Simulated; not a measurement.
# Si2C: what a guessed cell relaxes into, part 2 of 3

The task: take a trial cell of Si2C to zero force and stress.

DFT PBE, scalar-relativistic, plane waves, PAW. The steps go on from the part before.

### 5 Another rough relaxation

The end of the coarse run is made exact in the group found at a tolerance of 0.06 Å and reduced to its primitive cell.

File input.yaml:

```yaml
crystal:
  lattice:
    - [3.4678753181, 0.0, 0.0]
    - [0.0, 3.4678753181, 0.0]
    - [0.0, 0.0, 2.9372815807]
  atoms:
    - { symbol: Si, position: [0.5, 0.0, 0.5] }
    - { symbol: Si, position: [0.0, 0.5, 0.5] }
    - { symbol: C, position: [0.0, 0.0, 0.0] }
basis:
  ecutwfc: 420
kpoints:
  mp_grid: { grid: [6, 6, 6] }
hamiltonian:
  xc: pbe
scf:
  occupations: { method: gaussian, width: 0.1 }
  lower_state_search: "off"
output:
  forces: true
  stress: true
  eigenvalues: true
relax:
  adjacent_minimum: "off"
  f_tol: 0.04
  max_steps: 70
  cell: { stress_tol: 0.4 }
```

Launch:

```bash
$ dft run input.yaml --threads 1 --pin off --max-ram 2560MiB --backend cpu --events-out ev --progress --plain --runs-dir out
```

The log of the run:

```text
Warning: RAYON_NUM_THREADS=1 ignored (pool sized by the plan → 1); use --threads N
Engine: dft, aarch64-unknown-linux-gnu
Pseudopotentials: kind: paw
Pseudopotential: Si, paw, valence charge 4, recommended cutoff 420 eV (normal), Si.paw
Pseudopotential: C, paw, valence charge 4, recommended cutoff 420 eV (normal), C.paw
Functional definition: PBE
  parameter kappa = 0.804
  parameter beta = 0.06672455060314922
  exchange = pbe_x(kappa = kappa, mu = beta*pi^2/3)
  correlation = pbe_c(beta = beta)
Crystal: 3 atoms, lattice volume = 35.324 Å³
Basis set: ecut = 420 eV, 693 PW (Γ), exchange–correlation on 48×48×40 points (8 copies of the dense FFT grid, shifted against one another)
Bands: 10, of which v1, the nominal top of the filled ones, is band 6 counted from 1 (5 counted from 0)
Symmetry: 16 space group operations
Space group: P4/mmm (ITA 123), of the structure as read, at distance tolerance 3.3e-5 Å
k-points: 40 of 216
Non-local potential: Si, projectors of the file, l = 0: 2, l = 1: 2, l = 2: 2
Non-local potential: C, projectors of the file, l = 0: 2, l = 1: 2, l = 2: 1
PAW form: soft (Blöchl's): semilocal exchange-correlation on the pseudo side does not see the compensation charge
PAW one-centre angular grid: Si, 110 points (default); XC on 64 Gauss nodes
PAW one-centre angular grid: C, 110 points (default); XC on 64 Gauss nodes
Initial density: superposition of atomic densities (neutral atoms: chi_scale 0, normalization atom), corrected by the library's trained network
Initial wavefunctions: pseudopotential atomic-orbital guess
Functional: x = pbe(κ = 0.804, μ = 0.2195149727645171), c = pbe(β = 0.06672455060314922)
SCF iter   1: F=—  HF=-1518.847224 eV  |F-HF|=—  |Δ(HF+E_count)|=         —  Δρ=7.10e-3  dr2=1.85e-2  ethr=1.77e-3  ⟨swp⟩=5.2  Hψ=2852  notcnv=0
preconditioner: auto → none  [metal: Δε(μ)=0.016 eV  Ē_g=10.121 eV  σ=0.100 eV  W_gap=0.09  n_scr=6 (ndim 8)  ℏωp=21.6 eV  f_vac=0.000  D(μ)=1.48/eV (n_scr^D=10)  sad-step TF]
SCF iter   2: F=—  HF=-1518.844558 eV  |F-HF|=—  |Δ(HF+E_count)|=   2.67e-3  Δρ=4.23e-3  dr2=6.80e-3  ethr=1.54e-4  ⟨swp⟩=1.0  Hψ=720  notcnv=0
SCF iter   3: F=—  HF=-1518.843001 eV  |F-HF|=—  |Δ(HF+E_count)|=   1.56e-3  Δρ=2.47e-4  dr2=1.10e-5  ethr=5.67e-5  ⟨swp⟩=2.7  Hψ=625  notcnv=0
SCF iter   4: F=—  HF=-1518.843048 eV  |F-HF|=—  |Δ(HF+E_count)|=   4.71e-5  Δρ=4.54e-5  dr2=1.25e-6  ethr=9.15e-8  ⟨swp⟩=2.2  Hψ=629  notcnv=0
iter 5 did not close the SCF: its close was put off for the readings that it lacked (scf_convergence_deferred on its scf_iter line)
SCF iter   5: F=-1518.843048 eV  HF=-1518.843048 eV  |F-HF|=1.77e-9  |Δ(HF+E_count)|=   2.52e-7  Δρ=7.76e-6  dr2=1.56e-8  ethr=1.05e-8  ⟨swp⟩=2.5  Hψ=571  notcnv=0
SCF iter   6: F=-1518.843048 eV  HF=-1518.843048 eV  |F-HF|=2.69e-10  |Δ(HF+E_count)|=   3.06e-9  Δρ=1.37e-6  dr2=4.30e-10  ethr=1.30e-10  ⟨swp⟩=2.3  Hψ=1403  notcnv=0
SCF 1 converged in 6 iterations: F = -1518.843048 eV  dr2 = 4.30e-10
relax step   1: F+E_penalty+E_count = -1518.84304822 eV  Δ(F+E_penalty+E_count) = +0.000e0 eV  max|allowed force component| = 5.522e-30 eV/Å  Δτ_max = 0.0000 Å  P = +0.729 GPa  Ω = 35.324 Å³  (6 SCF iters, dr2 threshold 1.00e-7 eV, accepted)
Crystal: 3 atoms, lattice volume = 35.369 Å³
Initial density: handed on by an earlier stage of this run
Initial wavefunctions: those handed on with the density
iter 1 solved again at ethr=2.81e-6 eV; its pass at ethr=3.10e-3 eV (dr2=3.37e-4 eV) is discarded
SCF iter   1: F=—  HF=-1518.846503 eV  |F-HF|=—  |Δ(HF+E_count)|=         —  Δρ=1.11e-3  dr2=3.72e-4  ethr=2.81e-6  ⟨swp⟩=2.1  Hψ=3001  notcnv=0
preconditioner: auto → none  [metal: Δε(μ)=0.059 eV  Ē_g=10.125 eV  σ=0.100 eV  W_gap=0.32  n_scr=6 (ndim 8)  ℏωp=21.6 eV  f_vac=0.000  D(μ)=1.33/eV (n_scr^D=10)]
SCF iter   2: F=—  HF=-1518.846423 eV  |F-HF|=—  |Δ(HF+E_count)|=   7.99e-5  Δρ=4.70e-4  dr2=5.15e-5  ethr=2.81e-6  ⟨swp⟩=1.4  Hψ=452  notcnv=0
SCF iter   3: F=—  HF=-1518.846456 eV  |F-HF|=—  |Δ(HF+E_count)|=   3.33e-5  Δρ=4.53e-5  dr2=3.63e-7  ethr=4.29e-7  ⟨swp⟩=1.7  Hψ=504  notcnv=0
iter 4 did not close the SCF: its close was put off for the readings that it lacked (scf_convergence_deferred on its scf_iter line)
SCF iter   4: F=-1518.846456 eV  HF=-1518.846456 eV  |F-HF|=4.07e-9  |Δ(HF+E_count)|=   3.23e-8  Δρ=5.85e-6  dr2=6.32e-9  ethr=3.02e-9  ⟨swp⟩=2.4  Hψ=637  notcnv=0
iter 5 did not close the SCF: its close was put off for the readings that it lacked (scf_convergence_deferred on its scf_iter line)
SCF iter   5: F=-1518.846456 eV  HF=-1518.846456 eV  |F-HF|=1.77e-10  |Δ(HF+E_count)|=   4.55e-9  Δρ=1.27e-6  dr2=3.01e-10  ethr=5.26e-11  ⟨swp⟩=2.5  Hψ=635  notcnv=0
SCF iter   6: F=-1518.846456 eV  HF=-1518.846456 eV  |F-HF|=1.59e-12  |Δ(HF+E_count)|=  2.27e-10  Δρ=8.41e-8  dr2=1.53e-12  ethr=2.51e-12  ⟨swp⟩=1.0  Hψ=1203  notcnv=0
SCF 2 converged in 6 iterations: F = -1518.846456 eV  dr2 = 1.53e-12
relax step   2: F+E_penalty+E_count = -1518.84645639 eV  Δ(F+E_penalty+E_count) = -3.408e-3 eV  max|allowed force component| = 6.574e-31 eV/Å  Δτ_max = 0.0000 Å  P = +0.304 GPa  Ω = 35.369 Å³  energy of the carried Pulay correction = -2.704e-5 eV  (6 SCF iters, dr2 threshold 3.00e-7 eV, accepted)
Crystal: 3 atoms, lattice volume = 35.332 Å³
Basis set: ecut = 420 eV, 701 PW (Γ), exchange–correlation on 48×48×40 points (8 copies of the dense FFT grid, shifted against one another)
iter 1 solved again at ethr=9.39e-6 eV; its pass at ethr=3.10e-3 eV (dr2=1.13e-3 eV) is discarded
SCF iter   1: F=—  HF=-1518.843556 eV  |F-HF|=—  |Δ(HF+E_count)|=         —  Δρ=1.67e-3  dr2=1.22e-3  ethr=9.39e-6  ⟨swp⟩=2.0  Hψ=3040  notcnv=0
preconditioner: auto → none  [metal: Δε(μ)=0.042 eV  Ē_g=10.125 eV  σ=0.100 eV  W_gap=0.23  n_scr=6 (ndim 8)  ℏωp=21.6 eV  f_vac=0.000  D(μ)=1.57/eV (n_scr^D=18)]
SCF iter   2: F=—  HF=-1518.843256 eV  |F-HF|=—  |Δ(HF+E_count)|=   3.00e-4  Δρ=6.44e-4  dr2=1.28e-4  ethr=9.39e-6  ⟨swp⟩=1.6  Hψ=475  notcnv=0
SCF iter   3: F=—  HF=-1518.843284 eV  |F-HF|=—  |Δ(HF+E_count)|=   2.80e-5  Δρ=9.04e-5  dr2=1.34e-6  ethr=1.07e-6  ⟨swp⟩=2.1  Hψ=574  notcnv=0
iter 4 did not close the SCF: its close was put off for the readings that it lacked (scf_convergence_deferred on its scf_iter line)
SCF iter   4: F=-1518.843284 eV  HF=-1518.843284 eV  |F-HF|=1.21e-8  |Δ(HF+E_count)|=   2.77e-7  Δρ=1.03e-5  dr2=2.12e-8  ethr=1.12e-8  ⟨swp⟩=2.2  Hψ=623  notcnv=0
iter 5 did not close the SCF: its close was put off for the readings that it lacked (scf_convergence_deferred on its scf_iter line)
SCF iter   5: F=-1518.843284 eV  HF=-1518.843284 eV  |F-HF|=7.94e-10  |Δ(HF+E_count)|=   1.40e-8  Δρ=2.28e-6  dr2=8.97e-10  ethr=1.77e-10  ⟨swp⟩=2.4  Hψ=640  notcnv=0
SCF iter   6: F=-1518.843284 eV  HF=-1518.843284 eV  |F-HF|=6.82e-13  |Δ(HF+E_count)|=  9.13e-10  Δρ=1.26e-7  dr2=2.70e-12  ethr=7.48e-12  ⟨swp⟩=1.1  Hψ=1189  notcnv=0
SCF 3 converged in 6 iterations: F = -1518.843284 eV  dr2 = 2.70e-12
relax step   3: F+E_penalty+E_count = -1518.84328394 eV  Δ(F+E_penalty+E_count) = +3.172e-3 eV  max|allowed force component| = 8.217e-32 eV/Å  Δτ_max = 0.0000 Å  P = -0.032 GPa  Ω = 35.332 Å³  energy of the carried Pulay correction = +2.771e-5 eV  (6 SCF iters, dr2 threshold 3.00e-7 eV, rejected (line search))
Crystal: 3 atoms, lattice volume = 35.393 Å³
iter 1 solved again at ethr=5.27e-6 eV; its pass at ethr=3.10e-3 eV (dr2=6.33e-4 eV) is discarded
SCF iter   1: F=—  HF=-1518.847254 eV  |F-HF|=—  |Δ(HF+E_count)|=         —  Δρ=1.21e-3  dr2=6.74e-4  ethr=5.27e-6  ⟨swp⟩=2.3  Hψ=3037  notcnv=0
preconditioner: auto → none  [metal: Δε(μ)=0.070 eV  Ē_g=10.116 eV  σ=0.100 eV  W_gap=0.37  n_scr=6 (ndim 8)  ℏωp=21.6 eV  f_vac=0.000  D(μ)=1.22/eV (n_scr^D=6)]
SCF iter   2: F=—  HF=-1518.847085 eV  |F-HF|=—  |Δ(HF+E_count)|=   1.69e-4  Δρ=4.57e-4  dr2=6.73e-5  ethr=5.27e-6  ⟨swp⟩=1.8  Hψ=502  notcnv=0
SCF iter   3: F=—  HF=-1518.847118 eV  |F-HF|=—  |Δ(HF+E_count)|=   3.30e-5  Δρ=6.74e-5  dr2=7.23e-7  ethr=5.61e-7  ⟨swp⟩=2.1  Hψ=577  notcnv=0
SCF iter   4: F=—  HF=-1518.847119 eV  |F-HF|=—  |Δ(HF+E_count)|=   1.29e-6  Δρ=6.46e-6  dr2=8.19e-9  ethr=6.02e-9  ⟨swp⟩=2.2  Hψ=625  notcnv=0
iter 5 did not close the SCF: its close was put off for the readings that it lacked (scf_convergence_deferred on its scf_iter line)
SCF iter   5: F=-1518.847119 eV  HF=-1518.847119 eV  |F-HF|=3.28e-10  |Δ(HF+E_count)|=   5.83e-9  Δρ=1.46e-6  dr2=3.70e-10  ethr=6.83e-11  ⟨swp⟩=2.5  Hψ=650  notcnv=0
SCF iter   6: F=-1518.847119 eV  HF=-1518.847119 eV  |F-HF|=1.59e-12  |Δ(HF+E_count)|=  4.01e-10  Δρ=6.88e-8  dr2=8.63e-13  ethr=3.08e-12  ⟨swp⟩=2.2  Hψ=1368  notcnv=0
SCF 4 converged in 6 iterations: F = -1518.847119 eV  dr2 = 8.63e-13
relax step   4: F+E_penalty+E_count = -1518.84711911 eV  Δ(F+E_penalty+E_count) = -6.627e-4 eV  max|allowed force component| = 6.105e-30 eV/Å  Δτ_max = 0.0000 Å  P = +0.053 GPa  Ω = 35.393 Å³  energy of the carried Pulay correction = -4.143e-5 eV  (6 SCF iters, accepted)
Initial wavefunctions: pseudopotential atomic-orbital guess (no wavefunctions were taken with the density)
iter 1 solved again at ethr=2.42e-8 eV; its pass at ethr=3.10e-3 eV (dr2=2.91e-6 eV) is discarded
SCF iter   1: F=—  HF=-1518.847081 eV  |F-HF|=—  |Δ(HF+E_count)|=         —  Δρ=2.57e-5  dr2=2.25e-8  ethr=2.42e-8  ⟨swp⟩=3.4  Hψ=4091  notcnv=0
preconditioner: auto → none  [metal: Δε(μ)=0.062 eV  Ē_g=10.117 eV  σ=0.100 eV  W_gap=0.33  n_scr=6 (ndim 8)  ℏωp=21.6 eV  f_vac=0.000  D(μ)=1.23/eV (n_scr^D=6)]
SCF iter   2: F=—  HF=-1518.847131 eV  |F-HF|=—  |Δ(HF+E_count)|=   5.00e-5  Δρ=1.32e-5  dr2=5.97e-9  ethr=1.88e-10  ⟨swp⟩=2.0  Hψ=647  notcnv=0
iter 3 did not close the SCF: its close was put off for the readings that it lacked (scf_convergence_deferred on its scf_iter line)
SCF iter   3: F=-1518.847131 eV  HF=-1518.847131 eV  |F-HF|=2.04e-10  |Δ(HF+E_count)|=   5.86e-8  Δρ=1.28e-6  dr2=2.68e-10  ethr=4.98e-11  ⟨swp⟩=2.0  Hψ=635  notcnv=0
iter 4 did not close the SCF: its close was put off for the readings that it lacked (scf_convergence_deferred on its scf_iter line)
SCF iter   4: F=-1518.847131 eV  HF=-1518.847131 eV  |F-HF|=2.27e-12  |Δ(HF+E_count)|=  2.45e-10  Δρ=4.13e-7  dr2=3.31e-11  ethr=2.23e-12  ⟨swp⟩=2.0  Hψ=644  notcnv=0
iter 5 did not close the SCF: its close was put off for the readings that it lacked (scf_convergence_deferred on its scf_iter line)
SCF iter   5: F=-1518.847131 eV  HF=-1518.847131 eV  |F-HF|=1.14e-12  |Δ(HF+E_count)|=  3.64e-12  Δρ=1.28e-7  dr2=2.53e-12  ethr=1.00e-12  ⟨swp⟩=1.0  Hψ=400  notcnv=0
SCF iter   6: F=-1518.847131 eV  HF=-1518.847131 eV  |F-HF|=2.27e-13  |Δ(HF+E_count)|=  2.05e-12  Δρ=2.43e-8  dr2=1.18e-13  ethr=1.00e-12  ⟨swp⟩=1.0  Hψ=960  notcnv=0
SCF 5 converged in 6 iterations: F = -1518.847131 eV  dr2 = 1.18e-13
relax step   5: F+E_penalty+E_count = -1518.84713086 eV  Δ(F+E_penalty+E_count) = -1.175e-5 eV  max|allowed force component| = 6.196e-30 eV/Å  Δτ_max = 0.0000 Å  P = +0.054 GPa  Ω = 35.393 Å³  stress off target by 7.60e-2 GPa  SCF on the basis re-selected at this cell (its energy is not comparable with the rows above)  (6 SCF iters)
basis re-selected at this cell: Δ(F+E_penalty+E_count) = -1.175e-5 eV, ΔP = +0.002 GPa vs the last step (what re-selecting the basis moved, of the pressure what is left beyond the Pulay correction that the steps carried, after the strain that the cell walked since its last selection, with what the two solves' SCF thresholds leave and, on support functions, any second-order correction that the steps lacked; it is no measure of the basis error at this ecutwfc). This SCF's stress stands 7.60e-2 GPa from its target on what of the cell is left free (relax.cell.stress_tol is 4.00e-1 GPa) and its largest allowed force component is 6.20e-30 eV/Å (relax.f_tol is 4.00e-2 eV/Å): within both
SCF converged after 6 iterations
Free energy (F): -1518.847131 eV
Harris-Foulkes:  -1518.847131 eV  (|F-HF|=2.27e-13)
Internal energy: -1518.840979 eV  (E = F + TS)
E sigma→0 (E₀):  -1518.844055 eV
Entropy (-TS):   -0.006152 eV (-2.051 meV/atom)
Fermi energy:    11.138857 eV
--- Per-component energies (eV) ---
  E_band       = 51.848597
  E_kinetic    = 168.962289
  E_local      = -94.964647  (includes V_loc(G=0)·N_el)
  E_nonlocal   = 77.594030
  E_hartree    = 32.364061
  E_xc         = -160.007202
  E_vxc        = -155.188956  (∫ρ·V_xc dr)
  E_paw        = -1122.632884  (= ΣΔE_a)
  E_vpaw       = -9.282264  (= ΣTr[D̂ρ^β])
  E_aug_tail   = 0.000020  (compensation charges beyond the density's cutoff)
  E_ewald      = -420.156645
  E_smearing   = -0.006152  (= −TS)
  E_closure    = -0.000000  (closes the sum)
  Σ components = -1518.847131   (vs F -1518.847131, Δ=0.00e0)
--- Forces (eV/Å), atoms counted from 1 ---
  atom   1  Si     0.00000000    -0.00000000     0.00000000
  atom   2  Si     0.00000000     0.00000000     0.00000000
  atom   3  C     -0.00000000    -0.00000000     0.00000000
  max |Σ_I F_I| component: 2.47e-30 eV/Å
--- Stress (GPa, compression-positive) ---
        0.075990      -0.000000       0.000000
       -0.000000       0.075990       0.000000
        0.000000       0.000000       0.010994
  P = ⅓ Tr σ = 0.0543 GPa (0.543 kbar)
--- Band table (eV; the first three rows and the last of 40) ---
  k-point 0: bands = ["-5.4414", "5.1008", "5.1008", "6.1375", "8.0294", "8.2454", "13.7597", "14.7445", "14.7445", "17.8335"]
  k-point 1: bands = ["-5.0000", "4.6192", "5.5185", "5.5185", "7.7814", "8.4853", "13.9218", "13.9218", "15.5915", "17.7500"]
  k-point 2: bands = ["-3.6864", "1.3614", "6.7478", "6.7478", "8.6980", "9.8252", "11.5098", "11.5098", "13.4390", "15.0353"]
  k-point 39: bands = ["0.4372", "2.1637", "4.6610", "4.6610", "5.1006", "5.1006", "6.1952", "11.6106", "18.9026", "18.9026"]
--- Relaxed structure (4 steps of the walk, 3 accepted, 1 SCFs on fresh bases) ---
  F+E_penalty+E_count = -1518.84713086 eV   max|allowed force component| = 6.196e-30 eV/Å   (the final SCF, on the basis selected at the relaxed cell)
  cell:  # Å, volume = 35.3929 Å³
    - [3.4866072218817705, -2.0355406665317038e-34, 0.0]
    - [0.0, 3.4866072218817705, 0.0]
    - [0.0, 0.0, 2.911451275061556]
  atoms:
    - { symbol: Si, position: [0.5, 2.805740599271965e-35, 0.5000000000000001] }
    - { symbol: Si, position: [2.418143444320992e-34, 0.5, 0.5000000000000001] }
    - { symbol: C, position: [4.049522514413146e-36, -2.704502536411636e-35, 0.0] }
```

Wall time 5.2 s (1 thread of Arm Neoverse V2, shared host); peak memory 0.28 GiB.

The steps of the relaxation:

| step | E - E(step 1) (eV/cell) | largest force component (eV/Å) | pressure (GPa) | volume (Å³) |
| --- | --- | --- | --- | --- |
| 1 | 0.0000 | 0.0000 | 0.73 | 35.32 |
| 2 | -0.0034 | 0.0000 | 0.30 | 35.37 |
| 3 | -0.0002 | 0.0000 | -0.03 | 35.33 |
| 4 | -0.0041 | 0.0000 | 0.05 | 35.39 |
| 5 | -0.0041 | 0.0000 | 0.05 | 35.39 |

Step 1 is the start. Step 5 repeats the geometry before it on a plane-wave basis chosen anew for that cell, so its energy need not be comparable with the rows above. Step 3 was tried and not accepted.

|  | before | after | change |
| --- | --- | --- | --- |
| a (Å) | 3.468 | 3.487 | +0.5 % |
| b (Å) | 3.468 | 3.487 | +0.5 % |
| c (Å) | 2.937 | 2.911 | -0.9 % |
| volume (Å³/atom) | 11.77 | 11.80 | +0.2 % |
| shortest distance (Å) | 2.272 | 2.271 | -0.1 % |
| space group (0.01 Å) | P4/mmm | P4/mmm | same |

The run keeps the 16 symmetry operations of the start, so it could not have lowered the symmetry.

### 6 Spin check on a coarse mesh

File input.yaml:

```yaml
crystal:
  lattice:
    - [3.4866072219, 0.0, 0.0]
    - [0.0, 3.4866072219, 0.0]
    - [0.0, 0.0, 2.9114512751]
  atoms:
    - { symbol: Si, position: [0.5, 0.0, 0.5] }
    - { symbol: Si, position: [0.0, 0.5, 0.5] }
    - { symbol: C, position: [0.0, 0.0, 0.0], spin: 1.0 }
basis:
  ecutwfc: 420
kpoints:
  mp_grid: { grid: [6, 6, 6] }
hamiltonian:
  xc: pbe
scf:
  occupations: { method: gaussian, width: 0.1 }
  lower_state_search: "off"
output:
  forces: true
  stress: true
  eigenvalues: true
  populations: true
magnetization:
  spin_polarized: true
```

Launch:

```bash
$ dft run input.yaml --threads 1 --pin off --max-ram 2560MiB --backend cpu --events-out ev --progress --plain --runs-dir out
```

The log of the run (excerpt; [...] marks lines left out):

```text
[...]
SCF converged after 15 iterations
Magnetization: -0.0000 μB (6.0000 up, 6.0000 down)
Absolute magnetization: 0.0000 μB (∫|ρ↑−ρ↓|, with the PAW one-centre terms)
Spin contamination: 0.0000 ħ² per cell (⟨S²⟩ above its minimum at these occupations)
Per-site moments (μB) at R_I (Å): [(9.005819382421246e-8, 0.9368604803927701), (9.005819378837863e-8, 0.9368604803927701), (-4.2082668805756483e-7, 0.9368604803927701)]
[...]
        0.000000       0.000000       0.010998
  P = ⅓ Tr σ = 0.0543 GPa (0.543 kbar)
--- Band table (eV; the first three rows and the last of 80) ---
  k-point 0 ↑: bands = ["-5.4414", "5.1008", "5.1008", "6.1375", "8.0294", "8.2454", "13.7597", "14.7445", "14.7445", "17.8335", "18.7339"]
[...]
--- Löwdin populations: 3 sites ---
  site symbol       q [e]    m [muB]
     0     Si      3.5228     0.0000
     1     Si      3.5228     0.0000
     2      C      4.7267    -0.0000
  spilling = 0.018982 (of n_electrons = 12.000000)
```

Wall time 3.9 s (1 thread of Arm Neoverse V2, shared host); peak memory 0.28 GiB.

By site:

| atom | Löwdin electrons |
| --- | --- |
| Si1 | 3.52 |
| Si2 | 3.52 |
| C3 | 4.73 |

The Löwdin counts miss 0.23 of the 12 electrons, which the atomic orbitals do not span, so they are no charges.

The same cell is solved with trial moments on C. The largest site moment that stays is 0.00 μB and the cell's total 0.00 μB. The workflow keeps spin only above 0.25 μB on a site, so the next run goes without spin.

### 7 Full relaxation

The end of the coarse run is made exact in the group found at a tolerance of 0.06 Å and reduced to its primitive cell.

File input.yaml:

```yaml
crystal:
  lattice:
    - [3.4866072219, 0.0, 0.0]
    - [0.0, 3.4866072219, 0.0]
    - [0.0, 0.0, 2.9114512751]
  atoms:
    - { symbol: Si, position: [0.5, 0.0, 0.5] }
    - { symbol: Si, position: [0.0, 0.5, 0.5] }
    - { symbol: C, position: [0.0, 0.0, 0.0] }
basis:
  ecutwfc: 420
kpoints:
  mp_grid: { grid: [14, 14, 16] }
hamiltonian:
  xc: pbe
scf:
  occupations: { method: gaussian, width: 0.1 }
output:
  forces: true
  stress: true
  eigenvalues: true
  write_density: true
  write_potential: true
  elf: true
  volumetric_format: npy
relax:
  adjacent_minimum: "off"
  f_tol: 0.01
  max_steps: 80
  cell: { stress_tol: 0.05 }
```

Launch:

```bash
$ dft run input.yaml --threads 1 --pin off --max-ram 2560MiB --backend cpu --events-out ev --progress --plain --runs-dir out
```

The log of the run (excerpt; [...] marks lines left out):

```text
Warning: RAYON_NUM_THREADS=1 ignored (pool sized by the plan → 1); use --threads N
[...]
[... 4 set-up lines as earlier in the session ...]
[...]
Crystal: 3 atoms, lattice volume = 35.393 Å³
[...]
  F+E_penalty+E_count = -1518.88108864 eV   max|allowed force component| = 6.722e-30 eV/Å   (the final SCF, on the basis selected at the relaxed cell)
  cell:  # Å, volume = 35.3208 Å³
    - [3.4845092861659315, 1.2782574600615099e-35, 0.0]
    - [1.2782574600615099e-35, 3.4845092861659315, 0.0]
    - [0.0, 0.0, 2.9090256978109807]
  atoms:
    - { symbol: Si, position: [0.5, 1.7981099692006929e-37, 0.5000000000000001] }
    - { symbol: Si, position: [4.8728780165338874e-36, 0.5, 0.5000000000000001] }
    - { symbol: C, position: [7.731872867562995e-37, 9.889604830603827e-38, 0.0] }
```

Run time: 30 s. Hardware: 1 thread of Arm Neoverse V2, shared host; peak memory 0.41 GiB.

The steps of the relaxation:

| step | energy from step 1 (eV/cell) | largest force component (eV/Å) | pressure (GPa) | volume (Å³) |
| --- | --- | --- | --- | --- |
| 1 | 0.0000 | 0.0000 | -0.25 | 35.39 |
| 2 | -0.0001 | 0.0000 | -0.12 | 35.35 |
| 3 | -0.0001 | 0.0000 | 0.00 | 35.32 |
| 4 | -0.0001 | 0.0000 | 0.00 | 35.32 |

Step 1 is the start. Step 4 repeats the geometry before it on a plane-wave basis chosen anew for that cell, so its energy need not be comparable with the rows above.

|  | before | after | change |
| --- | --- | --- | --- |
| a (Å) | 3.487 | 3.485 | -0.1 % |
| b (Å) | 3.487 | 3.485 | -0.1 % |
| c (Å) | 2.911 | 2.909 | -0.1 % |
| volume (Å³/atom) | 11.80 | 11.77 | -0.2 % |
| shortest distance (Å) | 2.271 | 2.270 | -0.1 % |
| space group (0.01 Å) | P4/mmm | P4/mmm | same |

Forces and stress were held to the start's 16 operations: a distortion of lower symmetry was not tested.

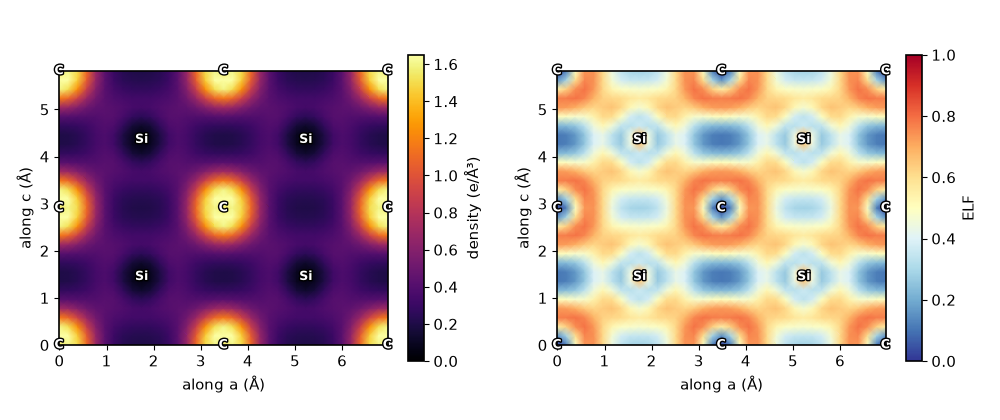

Density (left) and ELF (right) in a lattice plane of the grid's cell (edges 3.48 and 2.91 Å, at 0.000 of the third edge), which holds Si and C. Only atoms in the plane are labelled. Both are smooth fields of the valence electrons: close to the nuclei they are not physical.

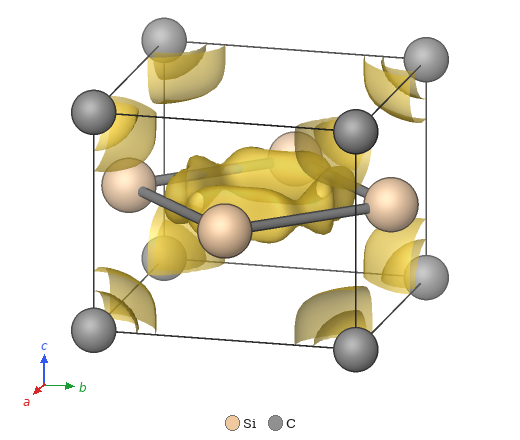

Surface of ELF = 0.72, drawn in one cell.

Outside the cores ELF peaks at 0.79 in the shell around C, 0.7 Å from C; 0.78 on the Si–Si line, 0.9 Å from Si; 0.66 on the Si–C line, 0.9 Å from Si.

(Continued in part 3 of 3.)
